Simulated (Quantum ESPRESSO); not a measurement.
**ZrFe2: orders under uniaxial strain**

How does uniaxial strain change the magnetic state of ZrFe2?

Main program and level: Quantum ESPRESSO 7.5; PBE; plane waves with GBRV 1.5 PBE potentials, no spin-orbit coupling.

**1. The structure**

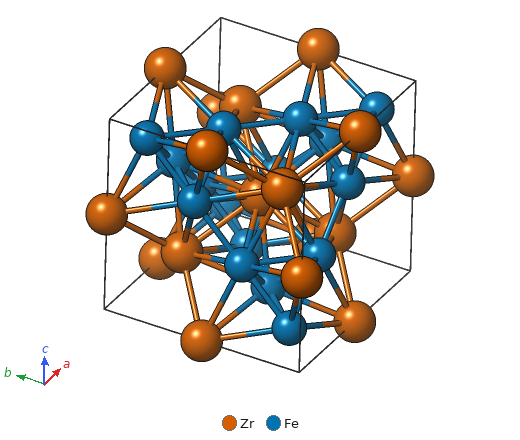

Start, viewed from a free direction; zirconium orange, iron blue. This picture shows the conventional cell, with its axes. Some periodic images of atoms are drawn too.

The cell comes from the Crystallography Open Database.

The settings of this session are cheaper than careful work needs (see the inputs), so it shows what such settings give, not the properties of the crystal.

**2. Factor along z 0.94, ferro ++++**

Lengths along Cartesian z scale by the factor. Atoms keep their fractional places. Seeded atoms are those given a starting moment.

The input, pw.in:

```
&CONTROL
  calculation = 'scf'
  prefix = 'pwscf'
  outdir = './tmp'
  pseudo_dir = './pseudo'
  disk_io = 'nowf'
  tprnfor = .true.
  tstress = .true.
/
&SYSTEM
  ibrav = 0
  celldm(1) = 8
  nat = 6
  ntyp = 2
  ecutwfc = 40
  ecutrho = 400
  nbnd = 62
  occupations = 'smearing'
  smearing = 'fd'
  degauss = 0.00734986
  nspin = 2
  starting_magnetization(1) = 0
  starting_magnetization(2) = 0.175
/
&ELECTRONS
  conv_thr = 1.2d-08
  electron_maxstep = 150
  mixing_beta = 0.3
/
ATOMIC_SPECIES
Zr     91.2240 zr_pbe_v1.uspp.F.UPF
Fe     55.8450 fe_pbe_v1.5.uspp.F.UPF
CELL_PARAMETERS alat
   0.0000000000000    0.8370305653264    0.7868087314068
   0.8370305653264    0.0000000000000    0.7868087314068
   0.8370305653264    0.8370305653264    0.0000000000000
ATOMIC_POSITIONS crystal
Zr      0.0000000000    0.0000000000    0.0000000000
Zr      0.2500000000    0.2500000000    0.2500000000
Fe      0.6250000000    0.6250000000    0.6250000000
Fe      0.1250000000    0.6250000000    0.6250000000
Fe      0.6250000000    0.6250000000    0.1250000000
Fe      0.6250000000    0.1250000000    0.6250000000
K_POINTS automatic
4 4 4 0 0 0
```

Run with:

```console
OMP_NUM_THREADS=1 mpirun -n 2 pw.x -nk 2 -in pw.in > pw.out
```

What it wrote:

```text
Program PWSCF v.7.5 starts

     Message from routine setup:
     using ibrav=0 with symmetry is DISCOURAGED, use correct ibrav instead

     K-points division:     npool     =       2
     Subspace diagonalization in iterative solution of the eigenvalue problem:

     bravais-lattice index     =            0
     lattice parameter (alat)  =       8.0000  a.u.
     unit-cell volume          =     564.4842 (a.u.)^3
     number of atoms/cell      =            6
     number of atomic types    =            2
     number of electrons       =        88.00
     number of Kohn-Sham states=           62
     kinetic-energy cutoff     =      40.0000  Ry
     charge density cutoff     =     400.0000  Ry
     scf convergence threshold =      1.2E-08
     mixing beta               =       0.3000
     number of iterations used =            8  plain     mixing
     Exchange-correlation=  SLA  PW   PBX  PBC
                           (   1   4   3   4   0   0   0)

     celldm(1)=   8.000000  celldm(2)=   0.000000  celldm(3)=   0.000000
     celldm(4)=   0.000000  celldm(5)=   0.000000  celldm(6)=   0.000000

     crystal axes: (cart. coord. in units of alat)
               a(1) = (   0.000000   0.837031   0.786809 )
               a(2) = (   0.837031   0.000000   0.786809 )
               a(3) = (   0.837031   0.837031   0.000000 )

     reciprocal axes: (cart. coord. in units 2 pi/alat)
               b(1) = ( -0.597350  0.597350  0.635478 )
               b(2) = (  0.597350 -0.597350  0.635478 )
               b(3) = (  0.597350  0.597350 -0.635478 )

     PseudoPot. # 1 for Zr read from file:
     zr_pbe_v1.uspp.F.UPF
     Pseudo is Ultrasoft + core correction, Zval = 12.0

     PseudoPot. # 2 for Fe read from file:
     fe_pbe_v1.5.uspp.F.UPF
     Pseudo is Ultrasoft + core correction, Zval = 16.0

     atomic species   valence    mass     pseudopotential
     Zr               12.00    91.22400     Zr( 1.00)
     Fe               16.00    55.84500     Fe( 1.00)

     Starting magnetic structure
     atomic species   magnetization
     Zr              0.000
     Fe              0.175

     16 Sym. Ops., with inversion, found ( 8 have fractional translation)

   Cartesian axes

     site n.     atom                  positions (alat units)
         1        Zr     tau(   1) = (   0.0000000   0.0000000   0.0000000  )
         2        Zr     tau(   2) = (   0.4185153   0.4185153   0.3934044  )
         3        Fe     tau(   3) = (   1.0462882   1.0462882   0.9835109  )
         4        Fe     tau(   4) = (   1.0462882   0.6277729   0.5901065  )
         5        Fe     tau(   5) = (   0.6277729   0.6277729   0.9835109  )
         6        Fe     tau(   6) = (   0.6277729   1.0462882   0.5901065  )

     number of k points=    13  Fermi-Dirac smearing, width (Ry)=  0.0073
                       cart. coord. in units 2pi/alat
        k(    1) = (   0.0000000   0.0000000   0.0000000), wk =   0.0156250
        k(    2) = (   0.1493374   0.1493374  -0.1588696), wk =   0.1250000
        k(    3) = (  -0.2986749  -0.2986749   0.3177392), wk =   0.0625000
        k(    4) = (   0.2986749   0.0000000   0.0000000), wk =   0.0625000
        k(    5) = (  -0.1493374  -0.4480123   0.4766088), wk =   0.2500000
        [... 8 further k-points ...]

     Dense  grid:    76265 G-vectors     FFT dimensions: (  60,  60,  64)

     Smooth grid:    19361 G-vectors     FFT dimensions: (  40,  40,  40)

     Check: negative core charge=   -0.000027
     Generating pointlists ...
     new r_m :   0.2723 (alat units)  2.1785 (a.u.) for type    1
     new r_m :   0.2369 (alat units)  1.8955 (a.u.) for type    2

     Initial potential from superposition of free atoms

     starting charge      83.9957, renormalised to      88.0000

     negative rho (up, down):  6.285E-02 6.296E-02
     Starting wfcs are   78 randomized atomic wfcs

     Self-consistent Calculation

     iteration #  1     ecut=    40.00 Ry     beta= 0.30
     Davidson diagonalization with overlap
     ethr =  1.00E-02,  avg # of iterations =  2.2

     negative rho (up, down):  6.195E-02 6.198E-02

     total energy              =   -1199.04625939 Ry
     estimated scf accuracy    <       4.40234795 Ry

     total magnetization       =     7.03 Bohr mag/cell
     absolute magnetization    =     8.19 Bohr mag/cell

     iteration #  2     ecut=    40.00 Ry     beta= 0.30
     Davidson diagonalization with overlap
     ethr =  5.00E-03,  avg # of iterations =  2.0

     negative rho (up, down):  6.196E-02 6.198E-02

     total energy              =   -1199.14952165 Ry
     estimated scf accuracy    <       5.40032171 Ry

     total magnetization       =     5.58 Bohr mag/cell
     absolute magnetization    =     7.08 Bohr mag/cell

     [... further iterations left out ...]

     iteration # 14     ecut=    40.00 Ry     beta= 0.30
     Davidson diagonalization with overlap
     ethr =  2.67E-10,  avg # of iterations =  2.0

     negative rho (up, down):  6.263E-02 6.151E-02

     total energy              =   -1199.81668600 Ry
     estimated scf accuracy    <       0.00000007 Ry

     total magnetization       =     5.76 Bohr mag/cell
     absolute magnetization    =     8.59 Bohr mag/cell

     iteration # 15     ecut=    40.00 Ry     beta= 0.30
     Davidson diagonalization with overlap
     ethr =  7.47E-11,  avg # of iterations =  1.7

     negative rho (up, down):  6.262E-02 6.151E-02

     Magnetic moment per site  (integrated on atomic sphere of radius R)
     atom   1 (R=0.272)  charge=  9.5482  magn= -0.3642
     atom   2 (R=0.272)  charge=  9.5482  magn= -0.3642
     atom   3 (R=0.237)  charge= 14.3725  magn=  1.7770
     atom   4 (R=0.237)  charge= 14.3725  magn=  1.7770
     atom   5 (R=0.237)  charge= 14.3725  magn=  1.7770
     atom   6 (R=0.237)  charge= 14.3725  magn=  1.7770

     End of self-consistent calculation

     [... lines left out ...]
     the Fermi energy is    17.9926 ev

!    total energy              =   -1199.81668605 Ry
     estimated scf accuracy    <          4.6E-09 Ry
     smearing contrib. (-TS)   =      -0.01295520 Ry
     internal energy E=F+TS    =   -1199.80373085 Ry

     The total energy is F=E-TS. E is the sum of the following terms:
     one-electron contribution =    -579.94873162 Ry
     hartree contribution      =     340.30785206 Ry
     xc contribution           =    -152.50192773 Ry
     ewald contribution        =    -807.66092356 Ry

     total magnetization       =     5.76 Bohr mag/cell
     absolute magnetization    =     8.59 Bohr mag/cell

     convergence has been achieved in  15 iterations

     negative rho (up, down):  6.262E-02 6.151E-02

     Forces acting on atoms (cartesian axes, Ry/au):

     atom    1 type  1   force =     0.00000000    0.00000000    0.00000000
     atom    2 type  1   force =     0.00000000    0.00000000   -0.00000000
     atom    3 type  2   force =     0.00000000   -0.00000000    0.00000000
     atom    4 type  2   force =     0.00000000   -0.00000000   -0.00000000
     atom    5 type  2   force =    -0.00000000    0.00000000    0.00000000
     atom    6 type  2   force =    -0.00000000    0.00000000   -0.00000000

     Total force =     0.000000     Total SCF correction =     0.000000

     Computing stress (Cartesian axis) and pressure

     negative rho (up, down):  6.262E-02 6.151E-02
          total   stress  (Ry/bohr**3)                   (kbar)     P=       63.29
   0.00029250  -0.00000000  -0.00000000           43.03       -0.00       -0.00
  -0.00000000   0.00029250   0.00000000           -0.00       43.03        0.00
  -0.00000000   0.00000000   0.00070573           -0.00        0.00      103.82

=------------------------------------------------------------------------------=
   JOB DONE.
=------------------------------------------------------------------------------=
```

Run time: 67 s. Hardware: 2 MPI ranks of Arm Neoverse V2, shared host; peak memory 0.48 GiB.

Spin moment in the atom's sphere by atom:

```
atom  spin moment in the atom's sphere (μB)
 Zr1                                  -0.36
 Zr2                                  -0.36
 Fe3                                   1.78
 Fe4                                   1.78
 Fe5                                   1.78
 Fe6                                   1.78
```

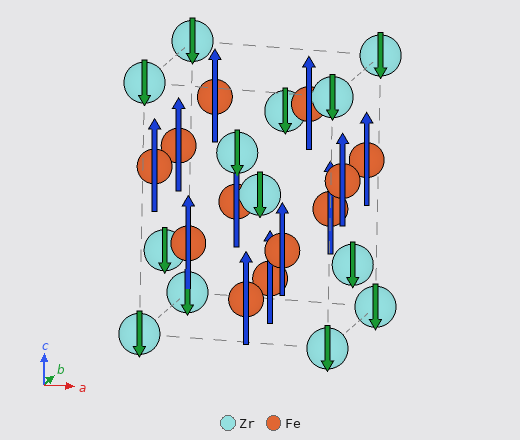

Spin moment in the atom's sphere as arrows, the longest 1.78 μB. Up and down stand for the sign. Arrows give size and sign along the axis of quantisation, drawn up and down the page. Each arrow also spans its atom, so small moments look longer than they are. The two directions have two colours. Some periodic images of atoms are drawn too.

Numbers from this step:

* smearing term TS: 0.1763 eV
* pressure: 6.329 GPa
* magnetization: 5.758 μB
* absolute magnetization: 8.593 μB
* final state: ferrimagnetic

**3. Factor along z 0.94, antiferro ++--**

pw.in, as its differences from that of step 2:

```diff
@@ -13,6 +13,6 @@
   nat = 6
-  ntyp = 2
+  ntyp = 3
   ecutwfc = 40
   ecutrho = 400
-  nbnd = 62
+  nbnd = 56
   occupations = 'smearing'
@@ -23,2 +23,3 @@
   starting_magnetization(2) = 0.175
+  starting_magnetization(3) = -0.175
 /
@@ -31,3 +32,4 @@
 Zr     91.2240 zr_pbe_v1.uspp.F.UPF
-Fe     55.8450 fe_pbe_v1.5.uspp.F.UPF
+Fe1    55.8450 fe_pbe_v1.5.uspp.F.UPF
+Fe2    55.8450 fe_pbe_v1.5.uspp.F.UPF
 CELL_PARAMETERS alat
@@ -39,6 +41,6 @@
 Zr      0.2500000000    0.2500000000    0.2500000000
-Fe      0.6250000000    0.6250000000    0.6250000000
-Fe      0.1250000000    0.6250000000    0.6250000000
-Fe      0.6250000000    0.6250000000    0.1250000000
-Fe      0.6250000000    0.1250000000    0.6250000000
+Fe1     0.6250000000    0.6250000000    0.6250000000
+Fe1     0.1250000000    0.6250000000    0.6250000000
+Fe2     0.6250000000    0.6250000000    0.1250000000
+Fe2     0.6250000000    0.1250000000    0.6250000000
 K_POINTS automatic
```

What it wrote:

```text
     [... lines left out ...]
Program PWSCF v.7.5 starts
     [... lines left out ...]
     number of atoms/cell      =            6
     [... lines left out ...]
     number of electrons       =        88.00
     number of Kohn-Sham states=           56
     kinetic-energy cutoff     =      40.0000  Ry
     charge density cutoff     =     400.0000  Ry
     scf convergence threshold =      1.2E-08
     [... lines left out ...]
      4 Sym. Ops., with inversion, found ( 2 have fractional translation)
     [... lines left out ...]
     number of k points=    24  Fermi-Dirac smearing, width (Ry)=  0.0073
     [... lines left out ...]
     iteration # 20     ecut=    40.00 Ry     beta= 0.30
     [... lines left out ...]
     Magnetic moment per site  (integrated on atomic sphere of radius R)
     atom   1 (R=0.272)  charge=  9.5438  magn=  0.0004
     atom   2 (R=0.272)  charge=  9.5438  magn=  0.0004
     atom   3 (R=0.237)  charge= 14.3806  magn=  1.0533
     atom   4 (R=0.237)  charge= 14.3806  magn=  1.0533
     atom   5 (R=0.237)  charge= 14.3805  magn= -1.0582
     atom   6 (R=0.237)  charge= 14.3805  magn= -1.0582
     [... lines left out ...]
     the Fermi energy is    17.8895 ev
!    total energy              =   -1199.78171369 Ry
     estimated scf accuracy    <          9.1E-09 Ry
     smearing contrib. (-TS)   =      -0.02001252 Ry
     [... lines left out ...]
     total magnetization       =    -0.01 Bohr mag/cell
     absolute magnetization    =     4.57 Bohr mag/cell
     convergence has been achieved in  20 iterations
     [... lines left out ...]
     Total force =     0.000002     Total SCF correction =     0.000006
     [... lines left out ...]
          total   stress  (Ry/bohr**3)                   (kbar)     P=        9.80
     [... lines left out ...]
```

Run time: 2.4 min. Hardware: 2 MPI ranks; peak memory 0.53 GiB; 4.9 min of CPU time.

Spin moment in the atom's sphere by atom:

```
atom  spin moment in the atom's sphere (μB)
 Zr1                                   0.00
 Zr2                                   0.00
 Fe3                                   1.05
 Fe4                                   1.05
 Fe5                                  -1.06
 Fe6                                  -1.06
```

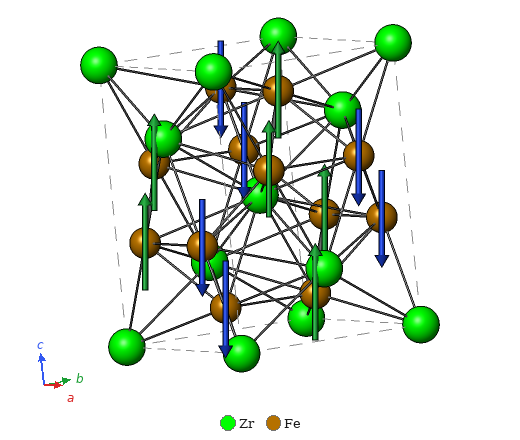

Spin moment in the atom's sphere as arrows, the longest 1.06 μB. Up and down stand for the sign. Arrows give size and sign along the axis of quantisation, drawn up and down the page. The two directions have two colours. Some periodic images of atoms are drawn too.

Read from the output:

* smearing term TS: 0.2723 eV
* pressure: 0.9797 GPa
* magnetization: -0.008 μB
* absolute magnetization: 4.567 μB
* final state: antiferromagnetic

**4. Factor along z 0.94, no spin polarisation**

The input, pw.in:

```
&CONTROL
  calculation = 'scf'
  prefix = 'pwscf'
  outdir = './tmp'
  pseudo_dir = './pseudo'
  disk_io = 'nowf'
  tprnfor = .true.
  tstress = .true.
/
&SYSTEM
  ibrav = 0
  celldm(1) = 8
  nat = 6
  ntyp = 2
  ecutwfc = 40
  ecutrho = 400
  nbnd = 56
  occupations = 'smearing'
  smearing = 'fd'
  degauss = 0.00734986
/
&ELECTRONS
  conv_thr = 1.2d-08
  electron_maxstep = 150
  mixing_beta = 0.3
/
ATOMIC_SPECIES
Zr     91.2240 zr_pbe_v1.uspp.F.UPF
Fe     55.8450 fe_pbe_v1.5.uspp.F.UPF
CELL_PARAMETERS alat
   0.0000000000000    0.8370305653264    0.7868087314068
   0.8370305653264    0.0000000000000    0.7868087314068
   0.8370305653264    0.8370305653264    0.0000000000000
ATOMIC_POSITIONS crystal
Zr      0.0000000000    0.0000000000    0.0000000000
Zr      0.2500000000    0.2500000000    0.2500000000
Fe      0.6250000000    0.6250000000    0.6250000000
Fe      0.1250000000    0.6250000000    0.6250000000
Fe      0.6250000000    0.6250000000    0.1250000000
Fe      0.6250000000    0.1250000000    0.6250000000
K_POINTS automatic
4 4 4 0 0 0
```

What it wrote:

```text
     [... lines left out ...]
Program PWSCF v.7.5 starts
     [... lines left out ...]
     number of atoms/cell      =            6
     [... lines left out ...]
     number of electrons       =        88.00
     number of Kohn-Sham states=           56
     kinetic-energy cutoff     =      40.0000  Ry
     charge density cutoff     =     400.0000  Ry
     scf convergence threshold =      1.2E-08
     [... lines left out ...]
     16 Sym. Ops., with inversion, found ( 8 have fractional translation)
     [... lines left out ...]
     number of k points=    13  Fermi-Dirac smearing, width (Ry)=  0.0073
     [... lines left out ...]
     iteration # 13     ecut=    40.00 Ry     beta= 0.30
     [... lines left out ...]
     the Fermi energy is    17.8547 ev
!    total energy              =   -1199.77211891 Ry
     estimated scf accuracy    <          9.8E-09 Ry
     smearing contrib. (-TS)   =      -0.02466643 Ry
     [... lines left out ...]
     convergence has been achieved in  13 iterations
     [... lines left out ...]
     Total force =     0.000000     Total SCF correction =     0.000000
     [... lines left out ...]
          total   stress  (Ry/bohr**3)                   (kbar)     P=      -19.43
     [... lines left out ...]
```

Elapsed: 33 s, on 2 MPI ranks; peak memory 0.41 GiB.

Numbers from this step:

* smearing term TS: 0.3356 eV
* pressure: -1.943 GPa
* final state: non-magnetic (no spin polarisation)

[end of part 1 of 2]

[Logs and program files are shortened in this print: banners, set-up blocks, solver, clock and traceback lines can be left out without a mark of their own.]

[Logs are printed without paths, hosts, clocks, repeated set-up lines and the standing remarks that a program may print on its own settings, such as how far it seeks lower states.]

[Hosts, paths, dates, database ids (printed as entryN), source tags and the programs' standing remarks are cut or masked in the printed files.]

[Where a cell is said to come from a database of computed structures, the database is the Materials Project.]
